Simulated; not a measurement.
# BGeCl+ (doublet): one geometry, many settings

What do other methods and options give for BGeCl+ (doublet) at this geometry, and how long do they take?

Program: an electronic-structure code, Gaussian basis. Level of theory: the settings change from run to run. These are calculated values, not measurements.

20 further runs of the same task are left out: 9 that didn't finish, 11 set aside as unsound or not needed. Runs told in other sessions of the task aren't counted.

### Step 1. The system

The geometry is a PBE0/def2-TZVP stationary point (not a proven minimum) of the parent state, kept for this charge and spin. No spin-orbit coupling is included. The filled d shell of Ge may be among the frozen orbitals whatever the setting's name suggests.

3 atoms, charge 1, spin multiplicity 2.

Atoms are counted from 1 here; the program's logs count them from 0.

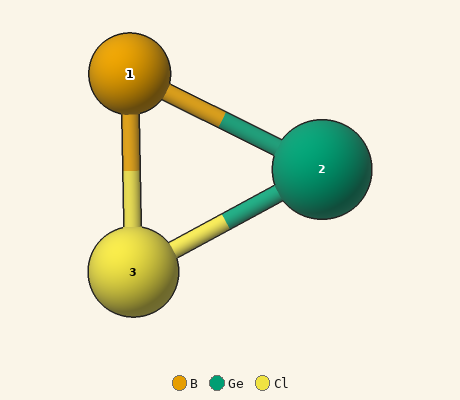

The structure; boron amber, germanium teal, chlorine yellow; atoms are numbered from 1 in the order of the file.

### Step 2. NEVPT4(SD)(3,2)/STO-3G

Input file in.yaml:

```yaml
crystal:
  periodic: [false, false, false]
  atoms:
    - {symbol: B, position_ang: [0.000000, -1.623594, -0.677472]}
    - {symbol: Ge, position_ang: [0.000000, 0.087356, 0.804839]}
    - {symbol: Cl, position_ang: [0.000000, 0.316111, -1.442456]}
basis:
  gaussian: {orbitals: STO-3G}
total_charge: 1
magnetization: {spin_polarized: false, initial_magnetization: 1}
correlation: {method: fic_nevpt4_sd, electrons: outside_noble_gas, active_space: {window: {electrons: 3, orbitals: 2}}}
scf: {lower_state_search: light}
```

Run with:

```
dft run in.yaml --threads 1 --pin off --events-out ev --progress --plain --max-ram 2393MiB
```

Standard output:

```text
Functional definition: HF
  name "HF"
  cite "Fock, Z. Phys. 61, 126 (1930) doi:10.1007/BF01340294"
  parent pbe
  exchange = exact_x
  correlation = 0
337 factors; integrals over basis functions are off by at most 2.9e-5 eV
mean field evaluation 1: about -68852.5108 eV, gradient 1.6e1 eV
mean field evaluation 2: about -68852.5479 eV, gradient 1.6e1 eV
mean field evaluation 4: about -68854.6505 eV, gradient 1.7e0 eV
mean field evaluation 8: about -68855.0003 eV, gradient 2.1e-1 eV
mean field evaluation 16: about -68842.6204 eV, gradient 2.7e1 eV
mean field evaluation 32: about -68848.6807 eV, gradient 7.9e-1 eV
mean field evaluation 64: about -68855.0057 eV, gradient 2.0e-3 eV
mean field evaluation 96: about -68848.6928 eV, gradient 1.2e-6 eV
mean field -68854.99902836 eV, -2530.3745426974 hartree, gradient 2.3e-6 eV, S^2 0.750000; 7 other end points of the search recorded, 0 dependent functions left out
reference -68854.99902836 eV, -2530.3745426974 hartree; 27, 26 occupied and 5, 6 virtual orbitals, 337 factors
state -68854.99902836 eV, -2530.3745426974 hartree
state -68854.99902836 eV, -2530.3745426974 hartree; corrected -68857.46483040 eV, -2530.4651592513 hartree
WARN: 1 active orbitals are nearly empty or full. The corrections depend on them more than the energy does, and are more stable in an active space without them
Total energy: -68857.46483040 eV, -2530.4651592513 hartree
```

Run time: 3.2 s. Hardware: 1 thread of Arm Neoverse V1, shared host.

From the report: 2 determinants; active occupations 2.00, 1.00. The report marks this result as in doubt.

### Step 3. NEVPT4(SD)(9,5)/STO-3G

Edit in.yaml of step 2 so:

```diff
@@ -10,3 +10,2 @@
 magnetization: {spin_polarized: false, initial_magnetization: 1}
-correlation: {method: fic_nevpt4_sd, electrons: outside_noble_gas, active_space: {window: {electrons: 3, orbitals: 2}}}
-scf: {lower_state_search: light}
+correlation: {method: fic_nevpt4_sd, electrons: valence, active_space: {window: {electrons: 9, orbitals: 5}}}
```

Launched as before.

Standard output:

```text
Functional definition: HF
  name "HF"
  cite "Fock, Z. Phys. 61, 126 (1930) doi:10.1007/BF01340294"
  parent pbe
  exchange = exact_x
  correlation = 0
337 factors; integrals over basis functions are off by at most 2.9e-5 eV
mean field evaluation 1: about -68852.5108 eV, gradient 1.6e1 eV
mean field evaluation 2: about -68852.5479 eV, gradient 1.6e1 eV
mean field evaluation 4: about -68854.6505 eV, gradient 1.7e0 eV
mean field evaluation 8: about -68855.0003 eV, gradient 2.1e-1 eV
mean field evaluation 16: about -68842.6204 eV, gradient 2.7e1 eV
mean field evaluation 32: about -68848.6807 eV, gradient 7.9e-1 eV
mean field evaluation 64: about -68855.0057 eV, gradient 2.0e-3 eV
mean field evaluation 96: about -68848.6928 eV, gradient 1.2e-6 eV
mean field -68854.99902836 eV, -2530.3745426974 hartree, gradient 2.3e-6 eV, S^2 0.750000; 7 other end points of the search recorded, 0 dependent functions left out
reference -68854.99902836 eV, -2530.3745426974 hartree; 27, 26 occupied and 5, 6 virtual orbitals, 337 factors
state -68854.99902836 eV, -2530.3745426974 hartree
state -68854.99902836 eV, -2530.3745426974 hartree; corrected -68857.38915523 eV, -2530.4623782401 hartree
WARN: 4 active orbitals are nearly empty or full. The corrections depend on them more than the energy does, and are more stable in an active space without them
Total energy: -68857.38915523 eV, -2530.4623782401 hartree
```

Wall time 3.8 s (1 thread of Arm Neoverse V1, shared host).

From the report: 4 determinants; active occupations 2.00, 2.00, 2.00, 2.00, 1.00. The report marks this result as in doubt.

### Step 4. MP2 on UHF/STO-3G

Input file in.yaml:

```yaml
crystal:
  periodic: [false, false, false]
  atoms:
    - {symbol: B, position_ang: [0.000000, -1.623594, -0.677472]}
    - {symbol: Ge, position_ang: [0.000000, 0.087356, 0.804839]}
    - {symbol: Cl, position_ang: [0.000000, 0.316111, -1.442456]}
basis:
  gaussian: {orbitals: STO-3G, fitting: {mean_field: def2-universal-jkfit}}
total_charge: 1
magnetization: {spin_polarized: true, initial_magnetization: 1}
correlation: {method: mp2, electrons: outside_noble_gas}
accuracy: high
```

Launched as before.

Standard output:

```text
Functional definition: HF
  name "HF"
  cite "Fock, Z. Phys. 61, 126 (1930) doi:10.1007/BF01340294"
  parent pbe
  exchange = exact_x
  correlation = 0
469 factors; integrals over basis functions are off by at most 1.6e-2 eV
mean field evaluation 1: about -68852.5705 eV, gradient 1.2e1 eV
mean field evaluation 2: about -68854.6098 eV, gradient 4.0e0 eV
mean field evaluation 4: about -68855.0802 eV, gradient 1.0e0 eV
mean field evaluation 8: about -68855.1529 eV, gradient 1.1e-4 eV
mean field evaluation 16: about -68854.9869 eV, gradient 1.2e0 eV
mean field -68855.15291391 eV, -2530.3801978874 hartree, gradient 1.2e-8 eV, S^2 0.806356; 4 other end points of the search recorded, 0 dependent functions left out
20 core orbitals not correlated, not the lowest: weight in the atoms' cores, before any rotation towards them, 0.975 or more for the frozen orbitals, at most 0.017 for the correlated occupied ones
reference -68855.15291391 eV, -2530.3801978874 hartree; 7, 6 occupied and 5, 6 virtual orbitals, 469 factors
second order -1.66284374 eV of doubles, -0.00000000 eV of singles
Total energy: -68856.81575765 eV, -2530.4413062676 hartree
```

Run time: 0.9 s. Hardware: 1 thread of Arm Neoverse V1, shared host.

From the report: ⟨S²⟩ of the determinant 0.806 (pure doublet: 0.75).

### Step 5. HF (UHF)/cc-pVDZ

Edit in.yaml of step 4 so:

```diff
@@ -7,6 +7,7 @@
 basis:
-  gaussian: {orbitals: STO-3G, fitting: {mean_field: def2-universal-jkfit}}
+  gaussian: {orbitals: cc-pVDZ}
 total_charge: 1
 magnetization: {spin_polarized: true, initial_magnetization: 1}
-correlation: {method: mp2, electrons: outside_noble_gas}
+hamiltonian: {xc: hf}
 accuracy: high
+output: {orbitals: {seedname: orbitals}}
```

The command is unchanged.

Standard output:

```text
Functional definition: HF
  name "HF"
  cite "Fock, Z. Phys. 61, 126 (1930) doi:10.1007/BF01340294"
  parent pbe
  exchange = exact_x
  correlation = 0
1268 factors; integrals over basis functions are off by at most 4.6e-9 eV
mean field evaluation 1: about -69635.6380 eV, gradient 1.7e1 eV
mean field evaluation 2: about -69635.6763 eV, gradient 1.7e1 eV
mean field evaluation 4: about -69638.1289 eV, gradient 2.2e0 eV
mean field evaluation 8: about -69638.3689 eV, gradient 3.7e-1 eV
mean field evaluation 16: about -69638.3789 eV, gradient 3.0e-6 eV
mean field evaluation 32: about -69637.9660 eV, gradient 1.8e0 eV
mean field evaluation 64: about -69636.1918 eV, gradient 6.7e0 eV
mean field -69638.37894442 eV, -2559.1632236189 hartree, gradient 6.4e-8 eV, S^2 0.806295; 0 other end points of the search recorded, 0 dependent functions left out
reference -69638.37894442 eV, -2559.1632236189 hartree; 27, 26 occupied and 32, 33 virtual orbitals, 1268 factors
Total energy: -69638.37894442 eV, -2559.1632236189 hartree
```

Run time: 4 s. Hardware: 1 thread of Arm Neoverse V1, shared host.

From the report: ⟨S²⟩ of the determinant 0.806 (pure doublet: 0.75).

### Step 6. BCCD/STO-3G

Edit in.yaml of step 5 so:

```diff
@@ -7,7 +7,6 @@
 basis:
-  gaussian: {orbitals: cc-pVDZ}
+  gaussian: {orbitals: STO-3G}
 total_charge: 1
 magnetization: {spin_polarized: true, initial_magnetization: 1}
-hamiltonian: {xc: hf}
-accuracy: high
-output: {orbitals: {seedname: orbitals}}
+hamiltonian: {xc: {name: PBE0}}
+correlation: {method: bccd, electrons: valence}
```

Launched as before.

Standard output:

```text
Functional definition: PBE0
  name "PBE0"
  cite "Adamo & Barone, J. Chem. Phys. 110, 6158 (1999) doi:10.1063/1.478522"
  cite "Perdew, Burke & Ernzerhof, Phys. Rev. Lett. 77, 3865 (1996) doi:10.1103/PhysRevLett.77.3865"
  parent pbe
  parameter a = 0.25
  parameter kappa = 0.804
  parameter beta = 0.06672455060314922
  exchange = (1 - a)*pbe_x(kappa = kappa, mu = beta*pi^2/3) + a*exact_x
  correlation = pbe_c(beta = beta)
337 factors; integrals over basis functions are off by at most 2.9e-5 eV
mean field evaluation 1: about -68892.0608 eV, gradient 2.7e1 eV
mean field evaluation 2: about -68892.0680 eV, gradient 2.7e1 eV
mean field evaluation 4: about -68898.9690 eV, gradient 5.3e0 eV
mean field evaluation 8: about -68899.3387 eV, gradient 8.0e-2 eV
mean field evaluation 16: about -68899.3362 eV, gradient 3.2e-5 eV
mean field evaluation 32: about -68899.3263 eV, gradient 4.6e-1 eV
mean field -68899.33619279 eV, -2532.0039034377 hartree, gradient 1.7e-6 eV, S^2 0.763180; 5 other end points of the search recorded, 0 dependent functions left out
15 core orbitals not correlated: weight in the atoms' cores, before any rotation towards them, 0.999 or more for the frozen orbitals, at most 0.000 for the correlated occupied ones
reference -68854.49420737 eV, -2530.3559908686 hartree; 12, 11 occupied and 5, 6 virtual orbitals, 337 factors
second order -2.09881744 eV of doubles, -0.39701849 eV of singles
cycle   1  -2.66047984 eV  change   -1.9e-1 eV  update   1.2e-1
cycle   2  -2.89254016 eV  change   -2.3e-1 eV  update   4.4e-2
cycle   3  -3.01430854 eV  change   -1.2e-1 eV  update   2.3e-2
cycle   4  -3.03297367 eV  change   -1.9e-2 eV  update   9.5e-3
cycle   5  -3.03878617 eV  change   -5.8e-3 eV  update   5.5e-3
cycle   6  -3.04189555 eV  change   -3.1e-3 eV  update   3.6e-3
cycle   7  -3.04344126 eV  change   -1.5e-3 eV  update   2.2e-3
cycle   8  -3.04426085 eV  change   -8.2e-4 eV  update   1.2e-3
cycle   9  -3.04473231 eV  change   -4.7e-4 eV  update   6.4e-4
cycle  10  -3.04477093 eV  change   -3.9e-5 eV  update   2.8e-4
cycle  11  -3.04473370 eV  change    3.7e-5 eV  update   1.3e-4
cycle  12  -3.04473022 eV  change    3.5e-6 eV  update   5.8e-5
cycle  13  -3.04472753 eV  change    2.7e-6 eV  update   2.7e-5
Total energy: -68857.53893490 eV, -2530.4678825415 hartree
```

It took 2.5 s on 1 thread of Arm Neoverse V1, shared host.

From the report: ⟨S²⟩ of the determinant 0.763 (pure doublet: 0.75); correlation -3.0447 eV; largest double amplitude 0.08.

(Part 1 of 2 ends here.)
